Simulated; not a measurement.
# GaBPN: what a guessed cell relaxes into

Aim: relax a trial structure of GaBPN and see where it ends.

Program: an electronic-structure code. Level of theory: DFT PBE, scalar-relativistic, plane waves, PAW. These are calculated values, not measurements.

## (1) The structure to begin with

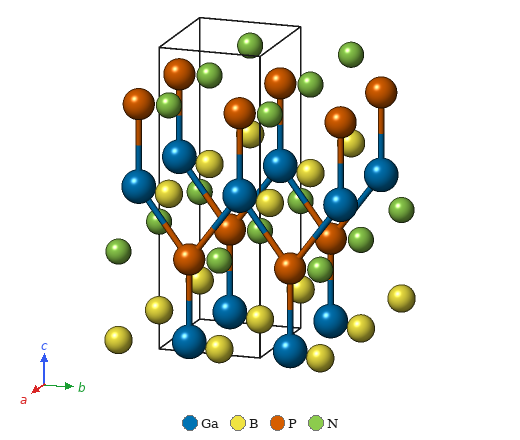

Start, viewed slightly off an axis; gallium blue, boron yellow, phosphorus orange, nitrogen green. 2×2×1 cells are drawn. Atoms on the faces are drawn again on the opposite ones. The cell drawn here is the conventional one.

Structure file:

```
CELL_PARAMETERS angstrom
3.80322 0.00000 0.00000
0.00000 1.65419 4.82681
0.00000 -1.65419 4.82681
ATOMIC_POSITIONS crystal
Ga 0.50000 0.41184 0.41184
B 0.00000 0.87157 0.87157
P 0.50000 0.13857 0.13857
N 0.00000 0.57802 0.57802
```

Recipe of the guess: species swapped into a database cell of LaCeNiPt (Amm2, No. 38), with P on the La sites, B on the Ce sites, N on the Ni sites and Ga on the Pt sites. The dimensions are guesses.

## (2) A first look at the guess

Input file input.yaml:

```yaml
crystal:
  lattice:
    - [3.80321702, 0.0, 0.0]
    - [0.0, 1.6541852, 4.82680805]
    - [0.0, -1.6541852, 4.82680805]
  atoms:
    - { symbol: Ga, position: [0.5, 0.41184101, 0.41184101] }
    - { symbol: B, position: [0.0, 0.87157202, 0.87157202] }
    - { symbol: P, position: [0.5, 0.138567, 0.138567] }
    - { symbol: "N", position: [0.0, 0.57801902, 0.57801902] }
basis:
  ecutwfc: 420
kpoints:
  mp_grid: { grid: [4, 6, 6] }
hamiltonian:
  xc: pbe
scf:
  occupations: { method: gaussian, width: 0.1 }
  lower_state_search: "off"
output:
  forces: true
  stress: true
  eigenvalues: true
```

The run is started by

```
$ dft run input.yaml --threads 1 --pin off --max-ram 2560MiB --backend cpu --events-out ev --progress --plain --runs-dir out
```

Log (excerpt; [...] marks lines left out):

```text
Warning: RAYON_NUM_THREADS=1 ignored (pool sized by the plan → 1); use --threads N
[...]
Pseudopotentials: kind: paw
Pseudopotential: Ga, paw, valence charge 13, recommended cutoff 420 eV (normal), Ga.paw
Pseudopotential: B, paw, valence charge 3, recommended cutoff 420 eV (normal), B.paw
Pseudopotential: P, paw, valence charge 5, recommended cutoff 420 eV (normal), P.paw
Pseudopotential: N, paw, valence charge 5, recommended cutoff 420 eV (normal), N.paw
Functional definition: PBE
[...]
Crystal: 4 atoms, lattice volume = 60.733 Å³
Basis set: ecut = 420 eV, 1201 PW (Γ), exchange–correlation on 54×72×72 points (8 copies of the dense FFT grid, shifted against one another)
[...]
E sigma→0 (E₀):  -5071.313533 eV
Entropy (-TS):   -0.014895 eV (-3.724 meV/atom)
Fermi energy:    6.852095 eV
[...]
--- Forces (eV/Å), atoms counted from 1 ---
  atom   1  Ga    -0.00000000     0.00000000    -0.11980184
  atom   2  B     -0.00000000     0.00000000     0.52674359
  atom   3  P      0.00000000    -0.00000000    -0.41982963
  atom   4  N      0.00000000    -0.00000000     0.01278163
[...]
--- Stress (GPa, compression-positive) ---
      -22.520298       0.000000       0.000000
        0.000000     -15.863068      -0.000000
        0.000000      -0.000000     -10.405161
  P = ⅓ Tr σ = -16.2628 GPa (-162.628 kbar)
--- Band table (eV; the first three rows and the last of 39) ---
  k-point 0: bands = ["-8.1317", "-8.0218", "-7.9666", "-7.9571", "-7.9443", "-7.6980", "-2.5194", "-0.5233", "2.1876", "2.7703", "4.8257", "6.2992", "7.1017", "7.7652", "8.0364", "9.5287", "9.8613"]
[...]
```

Run time: 8.1 s. Hardware: 1 thread of Intel Xeon at 2.50GHz (Skylake/Cascade Lake), shared host; peak memory 0.39 GiB.

From the probe: pressure -16.3 GPa, largest force 0.53 eV/Å, gap on this mesh none (metal). A cheap, loose relaxation comes first.

## (3) Spin check on a coarse mesh

Changes to input.yaml since step 2:

```diff
@@ -9,3 +9,3 @@
     - { symbol: P, position: [0.5, 0.138567, 0.138567] }
-    - { symbol: "N", position: [0.0, 0.57801902, 0.57801902] }
+    - { symbol: "N", position: [0.0, 0.57801902, 0.57801902], spin: 1.0 }
 basis:
@@ -23 +23,4 @@
   eigenvalues: true
+  populations: true
+magnetization:
+  spin_polarized: true
```

The run is started by

```
$ dft run input.yaml --threads 1 --pin off --max-ram 2560MiB --backend cpu --events-out ev --progress --plain --runs-dir out
```

Log (excerpt; [...] marks lines left out):

```text
[...]
SCF converged after 21 iterations
Magnetization: -0.0000 μB (13.0000 up, 13.0000 down)
Absolute magnetization: 0.0000 μB (∫|ρ↑−ρ↓|, with the PAW one-centre terms)
Spin contamination: 0.0000 ħ² per cell (⟨S²⟩ above its minimum at these occupations)
[...]
  k-point 0 ↑: bands = ["-8.1319", "-8.0220", "-7.9668", "-7.9572", "-7.9444", "-7.6981", "-2.5194", "-0.5233", "2.1876", "2.7703", "4.8256", "6.2992", "7.1016", "7.7652", "8.0364", "9.5287", "9.8613", "10.3669"]
[...]
--- Löwdin populations: 4 sites ---
  site symbol       q [e]    m [muB]
     0     Ga     12.8009    -0.0000
     1      B      3.0836    -0.0000
     2      P      4.5111     0.0000
     3      N      5.4870    -0.0000
  spilling = 0.004513 (of n_electrons = 26.000000)
```

Run time: 40 s. Hardware: 1 thread of Intel Xeon at 2.50GHz (Skylake/Cascade Lake), shared host; peak memory 0.44 GiB.

Per atom:

```tsv
atom	Löwdin electrons
Ga1	12.80
B2	3.08
P3	4.51
N4	5.49
```

The same cell is solved with trial moments on N. The largest site moment that stays is 0.00 μB and the cell's total 0.00 μB. The workflow keeps spin only above 0.25 μB on a site, so the next run goes without spin.

(Continued in part 2 of 4.)
